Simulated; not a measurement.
**CeAl4Si2Ir: which magnetic order is lowest**

Wanted: the moments of CeAl4Si2Ir and the energy of each order that was tried.

Method: PBE with U = 6 eV on Ce f; plane-wave spin-polarised DFT, collinear, default PAW files, self-consistent single point.

**Measured values to reproduce.**

“Magnetic structure of the antiferromagnetic Kondo lattice compounds CeRhAl4Si2 and CeIrAl4Si2” (2015, arxiv:1503.06860) reports for CeIrAl4Si2, tetragonal KCu4S3 type, by neutron powder diffraction, magnetic Rietveld (ground flux-grown single crystals, 3.2 K): moment (ordered moment per Ce) 1.41 ± 0.03 μB.

Most raw output is cut from this account.

In doubt: a part-filled 4f shell, where there is one, can sit in one of many states (steps 2, 3, 4), so energies may not be the lowest and differences between runs may mislead; couplings from runs with rigid moments are approximate, which bears on exchange couplings and what follows from them; derivatives with an open 4f shell can jump between states (in some of the runs), which bears on exchange couplings and what follows from them.

## (1) Set-up

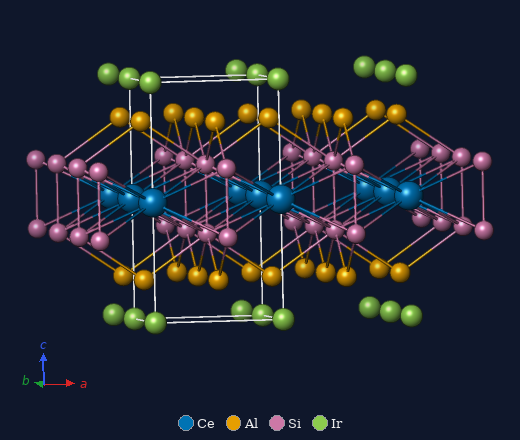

The cell as given, from a free direction (cerium blue, aluminium orange, silicon pink, iridium green). 2×2×1 cells are drawn. Some periodic images of atoms are drawn too.

## (2) Order 1, typed as ferro +

The first start has every moment pointing the same way.

input.yaml

```yaml
crystal:
  lattice:
    - [4.264056, 0.0, 0.0]
    - [0.0, 4.264056, 0.0]
    - [0.0, 0.0, 7.915248]
  atoms:
    - { symbol: Ce, position: [0.0, 0.0, 0.5], spin: 1.0 }
    - { symbol: Al, position: [0.0, 0.5, 0.829395] }
    - { symbol: Al, position: [0.5, 0.0, 0.829395] }
    - { symbol: Al, position: [0.0, 0.5, 0.170605] }
    - { symbol: Al, position: [0.5, 0.0, 0.170605] }
    - { symbol: Si, position: [0.5, 0.5, 0.643508] }
    - { symbol: Si, position: [0.5, 0.5, 0.356492] }
    - { symbol: Ir, position: [0.0, 0.0, 0.0] }
magnetization:
  spin_polarized: true
kpoints:
  mp_grid: { grid: [10, 10, 6] }
hamiltonian:
  xc: pbe
  hubbard: { sites: [{ species: Ce, l: f, u_eff: 6.0 }] }
scf:
  occupations: { method: fermi_dirac, width: 0.1 }
checkpoint:
  write: ground.run
  compress: false
  write_wavefunctions: false
  write_every: 100000
```

Started as:

```
$ dft run input.yaml --threads 4 --pin off --max-ram 8192MiB --backend cpu --events-out ev --progress --plain --runs-dir out
```

Wall time 72 s (4 threads of Arm Neoverse V1, shared host); peak memory 1.6 GiB; 4.6 min of CPU time.

Site moment by atom:

```
atom  site moment (μB)
 Ce1             0.993
 Al2            -0.001
 Al3            -0.003
 Al4            -0.001
 Al5            -0.003
 Si6            -0.004
 Si7            -0.004
 Ir8            -0.002
```

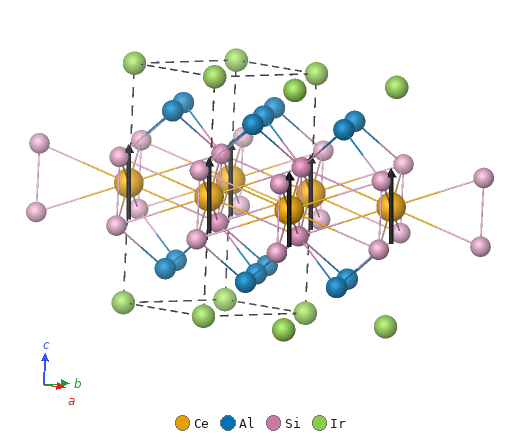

Site moment as arrows, the longest 0.993 μB. Up and down stand for the sign. Arrows give size and sign along the axis of quantisation, drawn up and down the page. 2×1×1 cells are drawn. Some periodic images of atoms are drawn too.

The run ends ferromagnetic, with moments up to 0.993 μB.

## (3) Start 2: antiferro q=(0,1/2,0) +−

Wavevectors q are in fractions of the reciprocal vectors of the first cell as typed.

Opposed moments come next; the k mesh has the same density, so that energies compare.

The shells start from the occupation matrices of the lowest run so far, in the hope that the orders share one orbital state.

The cell is doubled to 16 atoms to hold this order.

input.yaml

```yaml
crystal:
  lattice:
    - [4.264056, 0.0, 0.0]
    - [0.0, 8.528112, 0.0]
    - [0.0, 0.0, 7.915248]
  atoms:
    - { symbol: Ce, position: [0.0, 0.0, 0.5], spin: 1.0 }
    - { symbol: Ce, position: [0.0, 0.5, 0.5], spin: -1.0 }
    - { symbol: Al, position: [0.0, 0.25, 0.829395] }
    - { symbol: Al, position: [0.0, 0.75, 0.829395] }
    - { symbol: Al, position: [0.5, 0.0, 0.829395] }
    - { symbol: Al, position: [0.5, 0.5, 0.829395] }
    - { symbol: Al, position: [0.0, 0.25, 0.170605] }
    - { symbol: Al, position: [0.0, 0.75, 0.170605] }
    - { symbol: Al, position: [0.5, 0.0, 0.170605] }
    - { symbol: Al, position: [0.5, 0.5, 0.170605] }
    - { symbol: Si, position: [0.5, 0.25, 0.643508] }
    - { symbol: Si, position: [0.5, 0.75, 0.643508] }
    - { symbol: Si, position: [0.5, 0.25, 0.356492] }
    - { symbol: Si, position: [0.5, 0.75, 0.356492] }
    - { symbol: Ir, position: [0.0, 0.0, 0.0] }
    - { symbol: Ir, position: [0.0, 0.5, 0.0] }
magnetization:
  spin_polarized: true
kpoints:
  mp_grid: { grid: [10, 5, 6] }
hamiltonian:
  xc: pbe
  hubbard:
    occupation_matrices:
      a0_more:
        matrix:
          - [0.0111, 0.0, 0.0, 0.0003, 0.0, 0.0, 0.0]
          - [0.0, 0.6295, 0.0, 0.0, 0.0, 0.474, 0.0]
          - [0.0, 0.0, 0.0046, 0.0, 0.0, 0.0, -0.0017]
          - [0.0003, 0.0, 0.0, 0.0088, 0.0, 0.0, 0.0]
          - [0.0, 0.0, 0.0, 0.0, 0.0097, 0.0, 0.0]
          - [0.0, 0.474, 0.0, 0.0, 0.0, 0.3651, 0.0]
          - [0.0, 0.0, -0.0017, 0.0, 0.0, 0.0, 0.0077]
      a0_less:
        matrix:
          - [0.0103, 0.0, 0.0, 0.0, 0.0, 0.0, 0.0]
          - [0.0, 0.0034, 0.0, 0.0, 0.0, 0.0006, 0.0]
          - [0.0, 0.0, 0.004, 0.0, 0.0, 0.0, -0.0014]
          - [0.0, 0.0, 0.0, 0.0074, 0.0, 0.0, 0.0]
          - [0.0, 0.0, 0.0, 0.0, 0.0091, 0.0, 0.0]
          - [0.0, 0.0006, 0.0, 0.0, 0.0, 0.0065, 0.0]
          - [0.0, 0.0, -0.0014, 0.0, 0.0, 0.0, 0.0069]
    sites:
      - { site: 0, l: f, u_eff: 6.0, starting_ns: [{ spin: up, occupation_matrix: a0_more }, { spin: down, occupation_matrix: a0_less }] }
      - { site: 1, l: f, u_eff: 6.0, starting_ns: [{ spin: up, occupation_matrix: a0_less }, { spin: down, occupation_matrix: a0_more }] }
scf:
  occupations: { method: fermi_dirac, width: 0.1 }
  lower_state_search: "off"
checkpoint:
  write: ground.run
  compress: false
  write_wavefunctions: false
  write_every: 100000
```

Run time: 91 s. Hardware: 4 threads; peak memory 2.6 GiB; 6 min of CPU time.

Site moment by atom:

| atom | site moment (μB) |
| --- | --- |
| Ce1 | 0.998 |
| Ce2 | -0.998 |
| Al3 | 0.000 |
| Al4 | 0.000 |
| Al5 | -0.002 |
| Al6 | 0.002 |
| Al7 | 0.000 |
| Al8 | 0.000 |
| Al9 | -0.002 |
| Al10 | 0.002 |
| Si11 | 0.000 |
| Si12 | 0.000 |
| Si13 | 0.000 |
| Si14 | 0.000 |
| Ir15 | 0.000 |
| Ir16 | 0.000 |

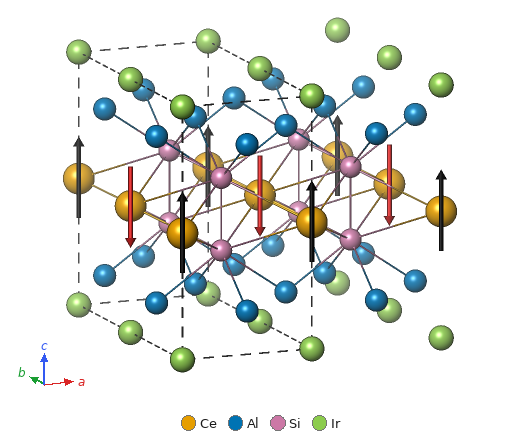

Site moment as arrows, the longest 0.998 μB. Up and down stand for the sign. Arrows give size and sign along the axis of quantisation, drawn up and down the page. The two directions have two colours. 2×1×1 cells are drawn. Some periodic images of atoms are drawn too.

The run ends antiferromagnetic, with moments up to 0.998 μB.

## (4) Order 3, typed as antiferro q=(1/2,1/2,0) +−

A self-consistent run from these starting moments shows which magnetic state they lead to.

To compare like with like, the orbital state of the lowest run so far is carried over.

The cell is doubled to 16 atoms to hold this order.

This run holds the same structure in another cell (a 4.264 → 8.528 Å, b 8.528 → 6.030 Å, γ 90.0 → 45.0°).

input.yaml, the sections that differ from step 3:

```yaml
crystal:
  lattice:
    - [8.528112, 0.0, 0.0]
    - [4.264056, 4.264056, 0.0]
    - [0.0, 0.0, 7.915248]
  atoms:
    - { symbol: Ce, position: [0.0, 0.0, 0.5], spin: 1.0 }
    - { symbol: Ce, position: [0.5, 0.0, 0.5], spin: -1.0 }
    - { symbol: Al, position: [0.75, 0.5, 0.829395] }
    - { symbol: Al, position: [0.25, 0.5, 0.829395] }
    - { symbol: Al, position: [0.25, 0.0, 0.829395] }
    - { symbol: Al, position: [0.75, 0.0, 0.829395] }
    - { symbol: Al, position: [0.75, 0.5, 0.170605] }
    - { symbol: Al, position: [0.25, 0.5, 0.170605] }
    - { symbol: Al, position: [0.25, 0.0, 0.170605] }
    - { symbol: Al, position: [0.75, 0.0, 0.170605] }
    - { symbol: Si, position: [0.0, 0.5, 0.643508] }
    - { symbol: Si, position: [0.5, 0.5, 0.643508] }
    - { symbol: Si, position: [0.0, 0.5, 0.356492] }
    - { symbol: Si, position: [0.5, 0.5, 0.356492] }
    - { symbol: Ir, position: [0.0, 0.0, 0.0] }
    - { symbol: Ir, position: [0.5, 0.0, 0.0] }
kpoints:
  mp_grid: { grid: [5, 10, 6] }
# magnetization, hamiltonian, scf, checkpoint: as in step 3
```

The job ended after 96 s (4 threads; peak memory 2.7 GiB).

Site moment by atom:

| atom | site moment (μB) |
| --- | --- |
| Ce1 | 0.994 |
| Ce2 | -0.994 |
| Al3 | 0.000 |
| Al4 | 0.000 |
| Al5 | 0.000 |
| Al6 | 0.000 |
| Al7 | 0.000 |
| Al8 | 0.000 |
| Al9 | 0.000 |
| Al10 | 0.000 |
| Si11 | 0.000 |
| Si12 | 0.000 |
| Si13 | 0.000 |
| Si14 | 0.000 |
| Ir15 | -0.001 |
| Ir16 | 0.001 |

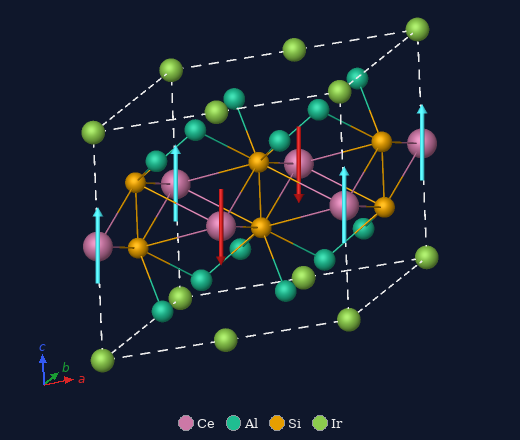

Site moment as arrows, the longest 0.994 μB. Up and down stand for the sign. Arrows give size and sign along the axis of quantisation, drawn up and down the page. The two directions have two colours. Some periodic images of atoms are drawn too.

The run ends antiferromagnetic, with moments up to 0.994 μB, 0.0802 meV an atom above the first run in free energy.

## (5) Ranking

Lowest of the starts tried; no proof of the ground state. Ranking, by row:

```csv
typed order,final state,order kept,energy over the lowest (meV an atom),energy (meV a magnetic atom),largest moment (μB),net moment (μB a cell),atoms
ferro +,ferromagnetic,yes,0,0,0.993,1,8
"antiferro q=(0,1/2,0) +-",antiferromagnetic,yes,0.036,0.286,0.998,0,16
"antiferro q=(1/2,1/2,0) +-",antiferromagnetic,yes,0.08,0.642,0.994,0,16
```

## (6) Against a Heisenberg model

Couplings from a run on the lowest state (rigid moments), the nearest shells, then any above a tenth of the largest J:

```csv
pair,distance (Å),mean J (meV),range within the shell (meV)
Ce–Ce,4.26,0.0995,0.26
Ce–Ce,6.03,-0.0439,0
Ce–Ce,7.92,0.00923,0
Ce–Ce,8.53,0.00350,0.031
Ce–Ce,8.99,0.00112,0.0050
Ce–Ce,9.53,-0.00371,0
```

With E = −Σ J e·e over ordered pairs, summed pair by pair out to 9.95 Å, the orders cost (meV a magnetic atom):

```
               typed order  self-consistent  from the couplings
                   ferro +              0.0                 0.0
  antiferro q=(0,1/2,0) +-              0.3                 0.5
antiferro q=(1/2,1/2,0) +-              0.6                 0.8
```

## (7) What came out

```json
{
 "lowest state found": "ferromagnetic (typed ferro +)",
 "largest site moment in that state": "0.993 μB",
 "net moment a cell in that state": "1 μB",
 "next state": "antiferromagnetic, 0.286 meV a magnetic atom higher"
}
```

Of the runs that finished, the ferromagnetic state from the start «ferro +» lies lowest, with moments up to 0.993 μB, 0.29 meV a magnetic atom below the next, an antiferromagnetic state. The two lowest states lie so close that the mesh, the functional or spin–orbit coupling could swap them. The moments on Ce change by no more than 1 % between the orders, so they keep their size. A coupling run on the lowest state with moments reads a negative rotation (-0.55 meV a cell at q = (-0.50, 0.00, 0.00) of its cell, a point of a coarse mesh), so another order, collinear or not, may lie lower; for orders in the ranking the self-consistent energies outweigh this reading. The couplings rank the orders as the self-consistent runs do; the largest miss is 0.195 meV, on an order at 0.286 meV. These are free energies at a smearing of 0.1 eV; extrapolated to zero width the step to the next state is 0.187 meV a magnetic atom.

What this leaves open: Only free energies at a smearing of 0.1 eV are compared; with states at the Fermi level the differences shift at zero width. Only 3 distinct collinear end states were compared; further patterns, canted and longer-period orders are not in the ranking. Computed site moments are spin alone, inside a sphere; measured ones hold the orbital part as well. The cell is a computed entry of a database, at its computed volume; whether it is the phase that this substance takes at low temperature was not checked, so the results belong to this structure alone. Compounds of Ce, Sm and Yb can be of mixed valence; a U then imposes a local moment that the real crystal need not have. Open f shells have many stationary orbital fillings and no spin–orbit coupling acts here, so the state need not be the lowest and spin-only moments miss the orbital part.

Comparison with the measured values:

| quantity | measured | PBE with U = 6 eV on Ce f |
| --- | --- | --- |
| moment (Ce) (μB) | 1.41 | 0.99 (-29.6 %) |

Measured values from arxiv:1503.06860 (2015).

**Verdict.** The moment is off by -29.6 %. No cell relaxation is part of this session.

[Logs and program files are shortened in this print: banners, set-up blocks, solver, clock and traceback lines can be left out without a mark of their own.]

[Logs are printed without paths, hosts, clocks, repeated set-up lines and the standing remarks that a program may print on its own settings, such as how far it seeks lower states.]

[Hosts, paths, dates, database ids (printed as entryN), source tags and the programs' standing remarks are cut or masked in the printed files.]

[Where a cell is said to come from a database of computed structures, the database is the Materials Project.]
